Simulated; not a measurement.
**C2H8AlFS: a spread of methods and bases**

Aim: run C2H8AlFS under a spread of inputs, and see what each costs and gives.

Program: an electronic-structure code, Gaussian basis. Level of theory: the settings change from run to run. These are calculated values, not measurements.

## 1. The molecule

The structure was relaxed beforehand with PBE0-D4 in a triple-zeta def2 set.

SMILES `[CH3][Al-]([CH3])([F])[SH2+]`, 13 atoms, charge 0, spin multiplicity 1.

Atoms are counted from 1 here; the program's logs count them from 0.

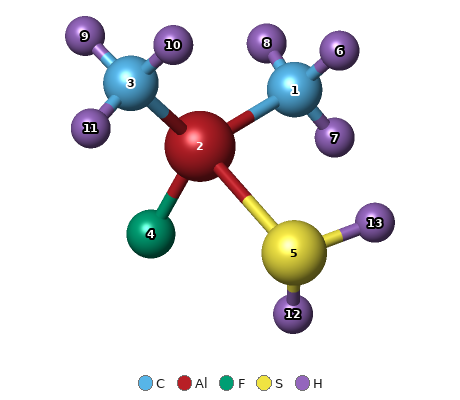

The geometry (carbon blue, aluminium red, fluorine teal, sulfur yellow, hydrogen purple); atoms are numbered from 1 in the order of the file.

Coordinates:

```mol
C2H8AlFS
  3D, bonds by distance, orders not assigned

 13 12  0  0  0  0  0  0  0  0999 V2000
   -1.3730   -1.0155    0.4857 C   0  0
   -0.1159    0.0434   -0.5777 Al  0  0
    1.7019   -0.5504   -0.9732 C   0  0
   -0.8080    1.1173   -1.6669 F   0  0
    0.3439    2.0062    1.0768 S   0  0
   -0.9131   -1.4063    1.3996 H   0  0
   -2.2629   -0.4473    0.7733 H   0  0
   -1.7244   -1.8843   -0.0817 H   0  0
    1.6971   -1.3735   -1.6960 H   0  0
    2.2151   -0.9200   -0.0793 H   0  0
    2.3141    0.2479   -1.4025 H   0  0
   -0.7463    2.6446    0.6182 H   0  0
   -0.3083    1.5032    2.1384 H   0  0
  1  2  8  0
  2  3  8  0
  2  4  8  0
  2  5  8  0
  1  6  8  0
  1  7  8  0
  1  8  8  0
  3  9  8  0
  3 10  8  0
  3 11  8  0
  5 12  8  0
  5 13  8  0
M  END
```

## 2. B2PLYP/cc-pVTZ-DK

Set apart from the defaults: charge +1, multiplicity 2, relativity set to none.

Contents of in.yaml:

```yaml
crystal:
  periodic: [false, false, false]
  atoms:
    - {symbol: C, position_ang: [-1.372987, -1.015513, 0.485659]}
    - {symbol: Al, position_ang: [-0.115884, 0.043407, -0.577681]}
    - {symbol: C, position_ang: [1.701886, -0.550438, -0.973218]}
    - {symbol: F, position_ang: [-0.808024, 1.117281, -1.666944]}
    - {symbol: S, position_ang: [0.343924, 2.006202, 1.076750]}
    - {symbol: H, position_ang: [-0.913069, -1.406314, 1.399618]}
    - {symbol: H, position_ang: [-2.262894, -0.447264, 0.773266]}
    - {symbol: H, position_ang: [-1.724427, -1.884334, -0.081654]}
    - {symbol: H, position_ang: [1.697139, -1.373480, -1.695991]}
    - {symbol: H, position_ang: [2.215134, -0.919978, -0.079323]}
    - {symbol: H, position_ang: [2.314067, 0.247931, -1.402462]}
    - {symbol: H, position_ang: [-0.746269, 2.644598, 0.618249]}
    - {symbol: H, position_ang: [-0.308295, 1.503203, 2.138432]}
basis:
  gaussian: {orbitals: cc-pVTZ-DK}
total_charge: 1
magnetization: {spin_polarized: true, initial_magnetization: 1}
hamiltonian: {xc: {name: B2PLYP}, pseudopotentials: {relativity: none}}
```

Run with:

```
$ dft run in.yaml --threads 4 --pin off --events-out ev --progress --plain --max-ram 10444MiB
```

Standard output:

```text
Functional definition: B2PLYP
  name "B2PLYP"
  cite "Grimme, J. Chem. Phys. 124, 034108 (2006) doi:10.1063/1.2148954"
  cite "Becke, Phys. Rev. A 38, 3098 (1988) doi:10.1103/PhysRevA.38.3098"
  cite "Lee, Yang & Parr, Phys. Rev. B 37, 785 (1988) doi:10.1103/PhysRevB.37.785"
  parameter a = 0.53
  parameter c = 0.27
  exchange = (1 - a)*b88_x + a*exact_x
  correlation = (1 - c)*lyp_c + c*(mp2_os + mp2_ss)
1525 factors; integrals over basis functions are off by at most 9.8e-4 eV
mean field evaluation 1: about -22305.0451 eV, gradient 6.1e1 eV
mean field evaluation 2: about -22305.1439 eV, gradient 6.1e1 eV
mean field evaluation 4: about -22320.9185 eV, gradient 1.2e1 eV
mean field evaluation 8: about -22321.8108 eV, gradient 5.9e-1 eV
mean field evaluation 16: about -22321.8233 eV, gradient 2.1e-2 eV
mean field evaluation 32: about -22321.5245 eV, gradient 1.6e0 eV
mean field -22321.82336175 eV, -820.3118782692 hartree, gradient 6.7e-6 eV, S^2 0.775670; 4 other end points of the search recorded, 0 dependent functions left out
13 core orbitals not correlated: weight in the atoms' cores, before any rotation towards them, 1.000 or more for the frozen orbitals, at most 0.000 for the correlated occupied ones
reference -22321.82354705 eV, -820.3118850788 hartree; 16, 15 occupied and 241, 242 virtual orbitals, 1525 factors
second order -28.48670079 eV of doubles, -0.00000000 eV of singles
WARN: the results are in doubt because the basis set is contracted for relativity, which is off
Total energy: -22329.51495627 eV, -820.5945391540 hartree
In doubt: the basis set is contracted for relativity, which is off
```

Run time: 22 s. Hardware: 4 threads of Arm Neoverse V1, shared host; peak memory 1.2 GiB.

⟨S²⟩ 0.776. The log holds a warning on this run.

## 3. rPW86-PBE/def2-mTZVPP

Set apart from the defaults: finite nuclei, the search for lower states set to full.

in.yaml: that of step 2 with these lines changed.

```diff
@@ -17,5 +17,5 @@
 basis:
-  gaussian: {orbitals: cc-pVTZ-DK}
-total_charge: 1
-magnetization: {spin_polarized: true, initial_magnetization: 1}
-hamiltonian: {xc: {name: B2PLYP}, pseudopotentials: {relativity: none}}
+  gaussian: {orbitals: def2-mTZVPP, nuclear_model: gaussian}
+hamiltonian: {xc: {name: rPW86-PBE}}
+scf: {lower_state_search: full}
+output: {forces: true}
```

Launched as before.

Standard output:

```text
Functional definition: rPW86-PBE
  name "rPW86-PBE"
  cite "Murray, Lee & Langreth, J. Chem. Theory Comput. 5, 2754 (2009) doi:10.1021/ct900365q"
  cite "Perdew, Burke & Ernzerhof, Phys. Rev. Lett. 77, 3865 (1996) doi:10.1103/PhysRevLett.77.3865"
  parent pbe
  exchange = rpw86_x
  correlation = pbe_c
1463 factors; their error is unknown
mean field evaluation 1: about -22365.8001 eV, gradient 9.7e1 eV
mean field evaluation 2: about -22290.0940 eV, gradient 1.7e2 eV
mean field evaluation 4: about -22385.0377 eV, gradient 1.5e1 eV
mean field evaluation 8: about -22385.6189 eV, gradient 1.1e-1 eV
mean field evaluation 16: about -22385.5822 eV, gradient 1.1e-3 eV
mean field evaluation 32: about -22337.0850 eV, gradient 5.1e1 eV
mean field -22385.58222565 eV, -822.6549732999 hartree, gradient 3.1e-5 eV, S^2 0.000000; 0 other end points of the search recorded, 0 dependent functions left out
the calculation of the forces begins
reference -22385.58234636 eV, -822.6549777360 hartree; 29, 29 occupied and 122, 122 virtual orbitals, 1463 factors
Total energy: -22385.58234636 eV, -822.6549777360 hartree
Atom 0 at    -1.372987    -1.015513     0.485659 Å, force    -0.060061    -0.072346     0.042024 eV/Å
Atom 1 at    -0.115884     0.043407    -0.577681 Å, force     0.200110    -0.382017     0.315799 eV/Å
Atom 2 at     1.701886    -0.550438    -0.973218 Å, force     0.090787    -0.044203    -0.028111 eV/Å
Atom 3 at    -0.808024     1.117281    -1.666944 Å, force    -0.337192     0.507150    -0.552587 eV/Å
Atom 4 at     0.343924     2.006202     1.076750 Å, force     0.494160     0.151272    -0.010443 eV/Å
Atom 5 at    -0.913069    -1.406314     1.399618 Å, force     0.050273    -0.072725     0.139980 eV/Å
Atom 6 at    -2.262894    -0.447264     0.773266 Å, force    -0.138177     0.067978     0.042586 eV/Å
Atom 7 at    -1.724427    -1.884334    -0.081654 Å, force    -0.069509    -0.132958    -0.065749 eV/Å
Atom 8 at     1.697139    -1.373480    -1.695991 Å, force     0.020733    -0.116265    -0.109031 eV/Å
Atom 9 at     2.215134    -0.919978    -0.079323 Å, force     0.094772    -0.062056     0.120810 eV/Å
Atom 10 at     2.314067     0.247931    -1.402462 Å, force     0.103392     0.105819    -0.070203 eV/Å
Atom 11 at    -0.746269     2.644598     0.618249 Å, force    -0.276971     0.164694    -0.106541 eV/Å
Atom 12 at    -0.308295     1.503203     2.138432 Å, force    -0.172317    -0.114346     0.281464 eV/Å
Dipole moment:     0.026850     0.242297     0.661331 e Å
```

It took 5 s on 4 threads of Arm Neoverse V1, shared host.

Largest force 0.822 eV/Å, dipole 3.39 D.

## 4. B3LYP/def2-SVP

in.yaml: that of step 3 with these lines changed.

```diff
@@ -17,5 +17,4 @@
 basis:
-  gaussian: {orbitals: def2-mTZVPP, nuclear_model: gaussian}
-hamiltonian: {xc: {name: rPW86-PBE}}
-scf: {lower_state_search: full}
+  gaussian: {orbitals: def2-SVP}
+hamiltonian: {xc: {name: B3LYP}}
 output: {forces: true}
```

The command is unchanged.

Standard output:

```text
Functional definition: B3LYP
  name "B3LYP"
  cite "Stephens, Devlin, Chabalowski & Frisch, J. Phys. Chem. 98, 11623 (1994) doi:10.1021/j100096a001"
  cite "Becke, Phys. Rev. A 38, 3098 (1988) doi:10.1103/PhysRevA.38.3098"
  cite "Lee, Yang & Parr, Phys. Rev. B 37, 785 (1988) doi:10.1103/PhysRevB.37.785"
  cite "Vosko, Wilk & Nusair, Can. J. Phys. 58, 1200 (1980) doi:10.1139/p80-159"
  parameter a0 = 0.2
  parameter ax = 0.72
  parameter ac = 0.81
  exchange = (1 - a0 - ax)*slater_x + ax*b88_x + a0*exact_x
  correlation = (1 - ac)*vwn_rpa_c + ac*lyp_c
1156 factors; integrals over basis functions are off by at most 1.2e-3 eV
mean field evaluation 1: about -22335.5973 eV, gradient 7.5e1 eV
mean field evaluation 2: about -22327.6076 eV, gradient 9.4e1 eV
mean field evaluation 4: about -22348.3960 eV, gradient 4.8e0 eV
mean field evaluation 8: about -22348.5906 eV, gradient 1.5e-1 eV
mean field evaluation 16: about -22348.5906 eV, gradient 2.6e-5 eV
mean field -22348.59062600 eV, -821.2955570868 hartree, gradient 2.6e-5 eV, S^2 0.000000; 0 other end points of the search recorded, 0 dependent functions left out
the calculation of the forces begins
reference -22348.59089695 eV, -821.2955670441 hartree; 29, 29 occupied and 89, 89 virtual orbitals, 1156 factors
Total energy: -22348.59089695 eV, -821.2955670441 hartree
Atom 0 at    -1.372987    -1.015513     0.485659 Å, force     0.149922     0.152248    -0.105847 eV/Å
Atom 1 at    -0.115884     0.043407    -0.577681 Å, force     0.161308    -0.342401     0.090437 eV/Å
Atom 2 at     1.701886    -0.550438    -0.973218 Å, force    -0.211633     0.071074     0.050010 eV/Å
Atom 3 at    -0.808024     1.117281    -1.666944 Å, force    -0.215975     0.283372    -0.304628 eV/Å
Atom 4 at     0.343924     2.006202     1.076750 Å, force     0.334528     0.113629     0.023556 eV/Å
Atom 5 at    -0.913069    -1.406314     1.399618 Å, force     0.116261    -0.131677     0.272318 eV/Å
Atom 6 at    -2.262894    -0.447264     0.773266 Å, force    -0.273265     0.156095     0.088377 eV/Å
Atom 7 at    -1.724427    -1.884334    -0.081654 Å, force    -0.098212    -0.248878    -0.165182 eV/Å
Atom 8 at     1.697139    -1.373480    -1.695991 Å, force     0.000967    -0.239460    -0.209125 eV/Å
Atom 9 at     2.215134    -0.919978    -0.079323 Å, force     0.166269    -0.115463     0.250926 eV/Å
Atom 10 at     2.314067     0.247931    -1.402462 Å, force     0.182349     0.234823    -0.128584 eV/Å
Atom 11 at    -0.746269     2.644598     0.618249 Å, force    -0.188895     0.155671    -0.096397 eV/Å
Atom 12 at    -0.308295     1.503203     2.138432 Å, force    -0.123623    -0.089031     0.234138 eV/Å
Dipole moment:    -0.003850     0.268938     0.694294 e Å
```

Run time: 1.9 s. Hardware: 4 threads of Arm Neoverse V1, shared host.

Largest force 0.469 eV/Å, dipole 3.58 D.

## 5. revPBE0/6-31G*

Options: atoms shaken by 0.15 Å.

Contents of in.yaml:

```yaml
crystal:
  periodic: [false, false, false]
  atoms:
    - {symbol: C, position_ang: [-1.174530, -0.957810, 0.358950]}
    - {symbol: Al, position_ang: [-0.240875, -0.098572, -0.645179]}
    - {symbol: C, position_ang: [1.644192, -0.636897, -1.182266]}
    - {symbol: F, position_ang: [-0.851193, 0.877634, -1.450774]}
    - {symbol: S, position_ang: [0.101276, 2.034775, 0.619051]}
    - {symbol: H, position_ang: [-0.792501, -1.318384, 1.400597]}
    - {symbol: H, position_ang: [-2.540234, -0.498323, 0.640967]}
    - {symbol: H, position_ang: [-1.627474, -1.795539, -0.003677]}
    - {symbol: H, position_ang: [1.814154, -1.454968, -1.704342]}
    - {symbol: H, position_ang: [2.247671, -0.968216, -0.054849]}
    - {symbol: H, position_ang: [2.233392, -0.043816, -1.287562]}
    - {symbol: H, position_ang: [-0.756332, 2.720822, 0.559406]}
    - {symbol: H, position_ang: [-0.370245, 1.473473, 2.251706]}
basis:
  gaussian: {orbitals: "6-31G*"}
hamiltonian: {xc: {name: revPBE0}}
```

The command is unchanged.

Standard output:

```text
Functional definition: revPBE0
  name "revPBE0"
  cite "Zhang & Yang, Phys. Rev. Lett. 80, 890 (1998) doi:10.1103/PhysRevLett.80.890"
  cite "Adamo & Barone, J. Chem. Phys. 110, 6158 (1999) doi:10.1063/1.478522"
  cite "Perdew, Burke & Ernzerhof, Phys. Rev. Lett. 77, 3865 (1996) doi:10.1103/PhysRevLett.77.3865"
  parameter a = 0.25
  parameter kappa = 1.245
  parameter beta = 0.06672455060314922
  exchange = (1 - a)*pbe_x(kappa = kappa, mu = beta*pi^2/3) + a*exact_x
  correlation = pbe_c(beta = beta)
999 factors; integrals over basis functions are off by at most 7.2e-4 eV
mean field evaluation 1: about -22325.9306 eV, gradient 7.6e1 eV
mean field evaluation 2: about -22281.2702 eV, gradient 1.1e2 eV
mean field evaluation 4: about -22338.5883 eV, gradient 9.6e0 eV
mean field evaluation 8: about -22339.2050 eV, gradient 1.6e0 eV
mean field evaluation 16: about -22339.2122 eV, gradient 9.3e-4 eV
mean field -22339.21215755 eV, -820.9509047282 hartree, gradient 3.7e-5 eV, S^2 0.000000; 0 other end points of the search recorded, 0 dependent functions left out
reference -22339.21219933 eV, -820.9509062635 hartree; 29, 29 occupied and 70, 70 virtual orbitals, 999 factors
Total energy: -22339.21219933 eV, -820.9509062635 hartree
```

Run time: 1.4 s. Hardware: 4 threads of Arm Neoverse V1, shared host.

## 6. MP2/aug-cc-pVTZ

Options: atoms shaken by 0.03 Å.

Contents of in.yaml:

```yaml
crystal:
  periodic: [false, false, false]
  atoms:
    - {symbol: C, position_ang: [-1.382454, -1.031473, 0.495007]}
    - {symbol: Al, position_ang: [-0.089783, 0.037666, -0.589793]}
    - {symbol: C, position_ang: [1.730465, -0.555503, -1.010861]}
    - {symbol: F, position_ang: [-0.809902, 1.079667, -1.640238]}
    - {symbol: S, position_ang: [0.323332, 2.031885, 1.082960]}
    - {symbol: H, position_ang: [-0.922450, -1.410882, 1.402416]}
    - {symbol: H, position_ang: [-2.275006, -0.431694, 0.754615]}
    - {symbol: H, position_ang: [-1.691104, -1.852470, -0.108054]}
    - {symbol: H, position_ang: [1.682172, -1.386141, -1.711003]}
    - {symbol: H, position_ang: [2.222676, -0.941163, -0.078576]}
    - {symbol: H, position_ang: [2.325737, 0.231543, -1.424082]}
    - {symbol: H, position_ang: [-0.785706, 2.699381, 0.587555]}
    - {symbol: H, position_ang: [-0.347366, 1.466119, 2.145108]}
basis:
  gaussian: {orbitals: aug-cc-pVTZ}
hamiltonian: {xc: {name: HF}}
correlation: {method: mp2}
```

Launched as before.

Standard output:

```text
Functional definition: HF
  name "HF"
  cite "Fock, Z. Phys. 61, 126 (1930) doi:10.1007/BF01340294"
  parent pbe
  exchange = exact_x
  correlation = 0
2390 factors; integrals over basis functions are off by at most 9.7e-4 eV
mean field evaluation 1: about -22293.1315 eV, gradient 5.1e1 eV
mean field evaluation 2: about -22293.2332 eV, gradient 5.1e1 eV
mean field evaluation 4: about -22299.1069 eV, gradient 4.2e0 eV
mean field evaluation 8: about -22299.1859 eV, gradient 4.1e-1 eV
mean field -22299.18671325 eV, -819.4799967804 hartree, gradient 7.9e-7 eV, S^2 0.000000; 0 other end points of the search recorded, 0 dependent functions left out
13 core orbitals not correlated: weight in the atoms' cores, before any rotation towards them, 1.000 or more for the frozen orbitals, at most 0.000 for the correlated occupied ones
reference -22299.18671325 eV, -819.4799967804 hartree; 16, 16 occupied and 393, 393 virtual orbitals, 2390 factors
second order -24.78609778 eV of doubles, -0.00000000 eV of singles
Total energy: -22323.97281103 eV, -820.3908690733 hartree
```

Wall time 18 s (4 threads of Arm Neoverse V1, shared host); peak memory 2.3 GiB.

## 7. wB97M-V/STO-3G

This run has atoms shaken by 0.15 Å.

Contents of in.yaml:

```yaml
crystal:
  periodic: [false, false, false]
  atoms:
    - {symbol: C, position_ang: [-1.278619, -0.955409, 0.457518]}
    - {symbol: Al, position_ang: [0.019937, -0.302665, -0.327072]}
    - {symbol: C, position_ang: [1.544992, -0.558319, -0.944804]}
    - {symbol: F, position_ang: [-1.015583, 1.112723, -1.717703]}
    - {symbol: S, position_ang: [0.536739, 2.214399, 0.839092]}
    - {symbol: H, position_ang: [-0.744725, -1.344662, 1.585077]}
    - {symbol: H, position_ang: [-2.184690, -0.478114, 0.779063]}
    - {symbol: H, position_ang: [-1.385271, -1.982160, 0.218617]}
    - {symbol: H, position_ang: [1.605003, -1.198683, -1.720088]}
    - {symbol: H, position_ang: [2.444556, -0.776978, 0.253785]}
    - {symbol: H, position_ang: [2.438642, 0.120407, -1.669156]}
    - {symbol: H, position_ang: [-0.742019, 2.628202, 0.469261]}
    - {symbol: H, position_ang: [-0.349265, 1.742370, 2.131725]}
basis:
  gaussian: {orbitals: STO-3G}
hamiltonian: {xc: {name: wB97M-V}}
```

Same command.

Standard output:

```text
Functional definition: wB97M-V
  name "wB97M-V"
  cite "Mardirossian & Head-Gordon, J. Chem. Phys. 144, 214110 (2016) doi:10.1063/1.4952647"
  cite "Becke, J. Chem. Phys. 107, 8554 (1997) doi:10.1063/1.475007"
  cite "Vydrov & Van Voorhis, J. Chem. Phys. 133, 244103 (2010) doi:10.1063/1.3521275"
  # Of w^i u^j: cxij and so on, Table III.
  parameter omega = 0.3/bohr
  parameter cx = 0.15
  parameter cx01 = 1.007
  parameter cx10 = 0.259
  parameter css00 = 0.443
  parameter css04 = -1.437
  parameter css10 = -4.535
  parameter css20 = -3.390
  parameter css43 = 4.278
  parameter cos00 = 1.000
  parameter cos10 = 1.358
  parameter cos20 = 2.924
  parameter cos21 = -8.812
  parameter cos60 = -1.390
  parameter cos61 = 9.142
  parameter b = 6.0
  parameter c = 0.01
  gx(w, u) = 1 - cx + cx01*u + cx10*w
  gss(w, u) = css00 + css04*u^4 + css10*w + css20*w^2 + css43*w^4*u^3
  gos(w, u) = cos00 + cos10*w + (cos20 + cos21*u)*w^2 + (cos60 + cos61*u)*w^6
  exchange = spin_sum(e_x_unif_sr(omega)*gx(b97_w, b97_u_x)) + cx*exact_x_sr(omega) + exact_x_lr(omega)
  correlation = spin_sum(e_c_pw_mod_same_spin*gss(b97_w, b97_u_same))
      + integral(e_c_pw_mod_opposite_spin*gos(b97_w_opposite, b97_u_opposite)) + vv10(b, c)
513 factors; integrals over basis functions are off by at most 8.1e-5 eV
213 factors; integrals over basis functions are off by at most 1.9e-6 eV
mean field evaluation 1: about -22076.0587 eV, gradient 2.3e1 eV
mean field evaluation 2: about -21939.1083 eV, gradient 2.0e2 eV
mean field evaluation 4: about -22080.5519 eV, gradient 2.0e0 eV
mean field evaluation 8: about -22080.4654 eV, gradient 1.5e-1 eV
mean field evaluation 16: about -22080.4657 eV, gradient 8.3e-5 eV
mean field -22080.46572589 eV, -811.4421487491 hartree, gradient 8.3e-5 eV, S^2 0.000000; 0 other end points of the search recorded, 0 dependent functions left out
reference -22080.46575797 eV, -811.4421499283 hartree; 29, 29 occupied and 12, 12 virtual orbitals, 513 factors
Total energy: -22080.46575797 eV, -811.4421499283 hartree
```

It took 3 s on 4 threads of Arm Neoverse V1, shared host.

(Part 1 of 2 ends here.)
